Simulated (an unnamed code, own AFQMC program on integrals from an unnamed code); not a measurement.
# Si₂H₄ (triplet): quantum Monte Carlo beside coupled cluster at distance Si1–H5 along a hydrogen transfer = 1.614 Å, cc-pVTZ, part 2 of 2

unnamed code, Gaussian basis, and an in-house AFQMC program on its integrals; all values are calculated; cc-pVTZ, frozen cores. Earlier steps stand in the parts before.

### 8 B3LYP (unrestricted)

File in.yaml:

```yaml
crystal:
  periodic: [false, false, false]
  atoms:
    - {symbol: Si, position_ang: [-1.578521, 0.000000, 0.000000]}
    - {symbol: H, position_ang: [-2.073393, 1.399708, 0.000000]}
    - {symbol: H, position_ang: [-2.073392, -0.699854, 1.212183]}
    - {symbol: H, position_ang: [-2.073393, -0.699854, -1.212182]}
    - {symbol: H, position_ang: [0.035479, 0.000000, 0.000000]}
    - {symbol: Si, position_ang: [1.800479, 0.000000, 0.000000]}
basis:
  gaussian: {orbitals: cc-pVTZ}
magnetization: {spin_polarized: true, initial_magnetization: 2}
hamiltonian: {xc: {name: B3LYP}}
```

On the command line:

```sh
$ dft run in.yaml --threads 1 --pin off --events-out ev --progress --plain --max-ram 5632MiB --backend cpu
```

The program printed, shortened:

```text
Functional definition: B3LYP
  name "B3LYP"
  cite "Stephens, Devlin, Chabalowski & Frisch, J. Phys. Chem. 98, 11623 (1994) doi:10.1021/j100096a001"
  cite "Becke, Phys. Rev. A 38, 3098 (1988) doi:10.1103/PhysRevA.38.3098"
  cite "Lee, Yang & Parr, Phys. Rev. B 37, 785 (1988) doi:10.1103/PhysRevB.37.785"
  cite "Vosko, Wilk & Nusair, Can. J. Phys. 58, 1200 (1980) doi:10.1139/p80-159"
[...]
808 factors; their error is unknown
[...]
mean field -15818.47797990 eV, -581.3183436118 hartree, gradient 3.5e-5 eV, S^2 2.005534; 2 other end points of the search recorded, 0 dependent functions left out
reference -15818.47823190 eV, -581.3183528726 hartree; 17, 15 occupied and 107, 109 virtual orbitals, 808 factors
Total energy: -15818.47823190 eV, -581.3183528726 hartree
```

Wall time 4.2 s (1 thread of AMD EPYC 7R13 (Zen 3), shared host); peak memory 2.1 GiB.

From the report: ⟨S²⟩ of the determinant 2.006 (pure triplet: 2.00).

### 9 wB97M-V (unrestricted)

Changes to in.yaml since step 8:

```diff
@@ -12,2 +12,3 @@
 magnetization: {spin_polarized: true, initial_magnetization: 2}
-hamiltonian: {xc: {name: B3LYP}}
+hamiltonian: {xc: {name: wB97M-V}}
+output: {orbitals: {seedname: orbitals}}
```

Launched as before.

The program printed, shortened:

```text
Functional definition: wB97M-V
  name "wB97M-V"
  cite "Mardirossian & Head-Gordon, J. Chem. Phys. 144, 214110 (2016) doi:10.1063/1.4952647"
  cite "Becke, J. Chem. Phys. 107, 8554 (1997) doi:10.1063/1.475007"
  cite "Vydrov & Van Voorhis, J. Chem. Phys. 133, 244103 (2010) doi:10.1063/1.3521275"
  # Of w^i u^j: cxij and so on, Table III.
[...]
  gx(w, u) = 1 - cx + cx01*u + cx10*w
  gss(w, u) = css00 + css04*u^4 + css10*w + css20*w^2 + css43*w^4*u^3
  gos(w, u) = cos00 + cos10*w + (cos20 + cos21*u)*w^2 + (cos60 + cos61*u)*w^6
[...]
      + integral(e_c_pw_mod_opposite_spin*gos(b97_w_opposite, b97_u_opposite)) + vv10(b, c)
808 factors; their error is unknown
188 factors; integrals over basis functions are off by at most 1.2e-4 eV
[...]
mean field -15815.46497991 eV, -581.2076179046 hartree, gradient 3.7e-5 eV, S^2 2.003578; 2 other end points of the search recorded, 0 dependent functions left out
reference -15815.46502211 eV, -581.2076194552 hartree; 17, 15 occupied and 107, 109 virtual orbitals, 808 factors
Total energy: -15815.46502211 eV, -581.2076194552 hartree
```

It took 11 s on 1 thread of AMD EPYC 7R13 (Zen 3), shared host; peak memory 2.1 GiB.

From the report: ⟨S²⟩ of the determinant 2.004 (pure triplet: 2.00).

### 10 B2PLYP (unrestricted)

Changes to in.yaml since step 9:

```diff
@@ -12,3 +12,3 @@
 magnetization: {spin_polarized: true, initial_magnetization: 2}
-hamiltonian: {xc: {name: wB97M-V}}
-output: {orbitals: {seedname: orbitals}}
+hamiltonian: {xc: {name: B2PLYP}}
+correlation: {electrons: outside_noble_gas}
```

The command is unchanged.

The program printed, shortened:

```text
Functional definition: B2PLYP
  name "B2PLYP"
  cite "Grimme, J. Chem. Phys. 124, 034108 (2006) doi:10.1063/1.2148954"
  cite "Becke, Phys. Rev. A 38, 3098 (1988) doi:10.1103/PhysRevA.38.3098"
  cite "Lee, Yang & Parr, Phys. Rev. B 37, 785 (1988) doi:10.1103/PhysRevB.37.785"
[...]
715 factors; integrals over basis functions are off by at most 9.5e-4 eV
[...]
mean field -15808.47143232 eV, -580.9506097709 hartree, gradient 8.1e-6 eV, S^2 2.010717; 2 other end points of the search recorded, 0 dependent functions left out
10 core orbitals not correlated: weight in the atoms' cores, before any rotation towards them, 1.000 or more for the frozen orbitals, at most 0.000 for the correlated occupied ones
reference -15808.47159239 eV, -580.9506156536 hartree; 7, 5 occupied and 107, 109 virtual orbitals, 715 factors
second order -7.22150681 eV of doubles, -0.00000000 eV of singles
Total energy: -15810.42139923 eV, -581.0222697333 hartree
```

It took 5.5 s on 1 thread of AMD EPYC 7R13 (Zen 3), shared host; peak memory 2.1 GiB.

From the report: ⟨S²⟩ of the determinant 2.011 (pure triplet: 2.00).

### 11 Phaseless AFQMC, CISD trial on UHF

It reads the integrals that the CCSD(T) run on this determinant wrote.

On the command line:

```sh
$ afqmc ham --method phaseless --trial cisd --walkers 600 --populations 10 --least-time 60 --time-step 0.005 --steps-per-block 50 --equilibration-blocks 28 --max-blocks 4000 --target-error 0.00021 --factor-cut 1e-05 --start spin_pure --seed 9257 --release-times 0.24,0.51,0.99,1.62,2.4 --release-step 0.03 --release-every 3 --taylor-order 6
```

The program printed:

```text
orbitals 114  electrons 7 5  factors 702 of 715
reference energy -580.10653900 Eh
CCSD correlation -0.25682989 Eh in 12 cycles, weight of the determinant in the CISD state 0.8491
energy of the start -580.361569 Eh
 block  time / (1/Eh)  mean weight  energy / Eh
     1     0.250  1.0006  -580.357982
     2     0.500  0.9995  -580.359589
     3     0.750  0.9998  -580.362576
     4     1.000  1.0001  -580.365331
     5     1.250  1.0002  -580.366980
     6     1.500  1.0002  -580.368618
     7     1.750  0.9995  -580.370037
     8     2.000  0.9996  -580.370664
     9     2.250  1.0006  -580.370962
    10     2.500  1.0007  -580.371998
    13     3.250  1.0003  -580.372574
    16     4.000  0.9997  -580.372759
    19     4.750  0.9997  -580.373518
    22     5.500  1.0004  -580.373543
    25     6.250  0.9999  -580.373308
    28     7.000  0.9999  -580.375113
    31     7.750  0.9998  -580.374716
    34     8.500  0.9998  -580.374356
    37     9.250  0.9996  -580.373972
    40    10.000  1.0001  -580.373517
    43    10.750  0.9990  -580.375439
    46    11.500  1.0012  -580.373156
    49    12.250  1.0000  -580.371796
    52    13.000  0.9996  -580.372656
    55    13.750  0.9999  -580.376275
    58    14.500  1.0000  -580.373439
    61    15.250  0.9996  -580.373912
    64    16.000  0.9996  -580.374548
    67    16.750  1.0000  -580.373641
    70    17.500  0.9998  -580.374322
    73    18.250  1.0000  -580.374454
    76    19.000  0.9998  -580.373893
    79    19.750  1.0001  -580.373299
    82    20.500  0.9994  -580.374480
    85    21.250  0.9998  -580.374081
    88    22.000  1.0001  -580.374205
    91    22.750  0.9998  -580.373245
    94    23.500  0.9992  -580.370218
    97    24.250  0.9999  -580.372901
   100    25.000  1.0002  -580.370733
   103    25.750  1.0007  -580.371284
   106    26.500  0.9996  -580.371849
   109    27.250  1.0004  -580.370636
   112    28.000  1.0001  -580.374230
   115    28.750  0.9986  -580.373433
   118    29.500  1.0001  -580.373121
   121    30.250  1.0004  -580.374450
   124    31.000  1.0001  -580.373489
   127    31.750  1.0002  -580.372300
   130    32.500  0.9999  -580.373269
   133    33.250  1.0001  -580.373016
   136    34.000  1.0003  -580.374309
   139    34.750  0.9994  -580.373143
   142    35.500  0.9996  -580.374154
   145    36.250  1.0005  -580.372436
   148    37.000  0.9993  -580.372204
error from the spread of 10 populations
released: time / (1/Eh)  energy / Eh  error  mean overlap
  0.24  -580.373562  0.000207  0.9968
  0.51  -580.373768  0.000237  0.9929
  0.99  -580.373757  0.000223  0.9911
  1.62  -580.374014  0.000252  0.9756
  2.40  -580.374128  0.000370  0.9593
energy -580.373396 +/- 0.000204 Eh
```

Energy -15792.7646 ± 0.0055 eV. The run doesn't count as converged. Caveats: constraint bias not in the error; halves of the run differ.

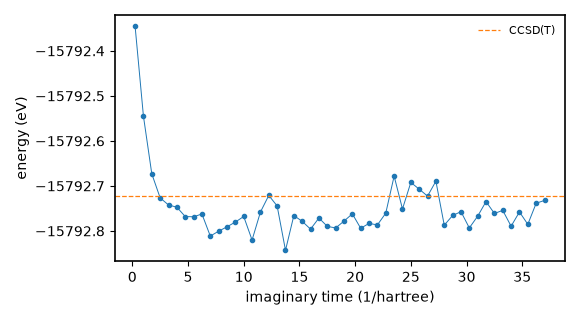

Block energies along the walk.

### 12 Phaseless AFQMC, single-determinant trial on UHF

It reads the integrals that the CCSD(T) run on this determinant wrote.

On the command line:

```sh
$ afqmc ham --method phaseless --trial hf --walkers 600 --populations 10 --least-time 40 --time-step 0.005 --steps-per-block 20 --equilibration-blocks 112 --max-blocks 4000 --target-error 0.0010500000000000002 --factor-cut 1e-05 --start spin_pure --seed 9882 --taylor-order 6
```

The program printed:

```text
orbitals 114  electrons 7 5  factors 702 of 715
reference energy -580.10653900 Eh
CCSD correlation -0.25682989 Eh in 12 cycles, weight of the determinant in the CISD state 0.8491
energy of the start -580.107053 Eh
 block  time / (1/Eh)  mean weight  energy / Eh
     1     0.100  1.0001  -580.158048
     2     0.200  1.0012  -580.195387
     3     0.300  1.0020  -580.224308
     4     0.400  1.0014  -580.243918
     5     0.500  1.0002  -580.263295
     6     0.600  1.0019  -580.279525
     7     0.700  1.0003  -580.290911
     8     0.800  1.0006  -580.302521
     9     0.900  1.0011  -580.311555
    10     1.000  1.0010  -580.322736
    13     1.300  1.0003  -580.340664
    25     2.500  0.9996  -580.353581
    37     3.700  1.0012  -580.373639
    49     4.900  0.9996  -580.371671
    61     6.100  1.0007  -580.379306
    73     7.300  1.0007  -580.369231
    85     8.500  1.0008  -580.370561
    97     9.700  1.0007  -580.376733
   109    10.900  1.0003  -580.370529
   121    12.100  1.0000  -580.375041
   133    13.300  0.9991  -580.370743
   145    14.500  1.0001  -580.368109
   157    15.700  1.0000  -580.370837
   169    16.900  1.0003  -580.372484
   181    18.100  0.9991  -580.383037
   193    19.300  0.9981  -580.372018
   205    20.500  0.9991  -580.368620
   217    21.700  1.0005  -580.372750
   229    22.900  1.0000  -580.373750
   241    24.100  1.0007  -580.373284
   253    25.300  0.9997  -580.372886
   265    26.500  0.9997  -580.372040
   277    27.700  1.0001  -580.372541
   289    28.900  1.0002  -580.367531
   301    30.100  1.0002  -580.369078
   313    31.300  0.9992  -580.370313
   325    32.500  1.0000  -580.379201
   337    33.700  0.9992  -580.365818
   349    34.900  0.9993  -580.367453
   361    36.100  1.0002  -580.359456
   373    37.300  1.0000  -580.362074
   385    38.500  0.9995  -580.366408
   397    39.700  1.0007  -580.374029
   409    40.900  0.9980  -580.377944
   421    42.100  0.9996  -580.369154
   433    43.300  0.9997  -580.373987
   445    44.500  1.0008  -580.377391
   457    45.700  1.0001  -580.368008
   469    46.900  0.9998  -580.376434
   481    48.100  1.0004  -580.379812
   493    49.300  0.9997  -580.371920
error from the spread of 10 populations
energy -580.371733 +/- 0.001045 Eh
```

Hardware: 1 × NVIDIA H100 80GB HBM3 with 2 threads of AMD EPYC 7R13 (Zen 3), shared host.

Energy -15792.7194 ± 0.0284 eV. Caveats: constraint bias not in the error.

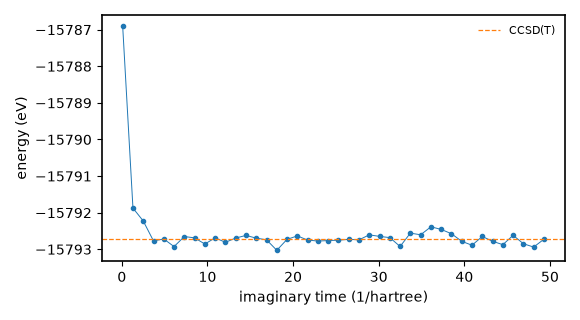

Block energies along the walk.

### 13 All levels side by side

On the UHF determinant, counted from CCSD(T) (a yardstick, not exact):

```
                                                             level  energy (eV)  from CCSD(T) (meV)  statistical error (meV)
                                                                HF  -15785.5031             +7219.8                               
                                                               MP2  -15791.2286             +1494.2                               
                                                              CCSD  -15792.4918              +231.1                               
                                                           CCSD(T)  -15792.7228                 0.0                               
Phaseless AFQMC, single-determinant trial, step 0.005, 600 walkers  -15792.7194                +3.5                     28.4
```

The functionals' totals stand on their own zeros and serve differences with other points: PBE -15808.771 eV; r2SCAN -15815.615 eV; PBE0 -15810.377 eV; B3LYP -15818.478 eV; wB97M-V -15815.465 eV; B2PLYP -15810.421 eV.

### 14 Outcome

This closing draws on all 2 parts.

```
                                                     quantity            value
Phaseless AFQMC, single-determinant trial on UHF from CCSD(T)  +3.5 ± 28.4 meV
```

**Reading.** Error bars are statistical and leave out the constraint, the time step and what remains of the start.
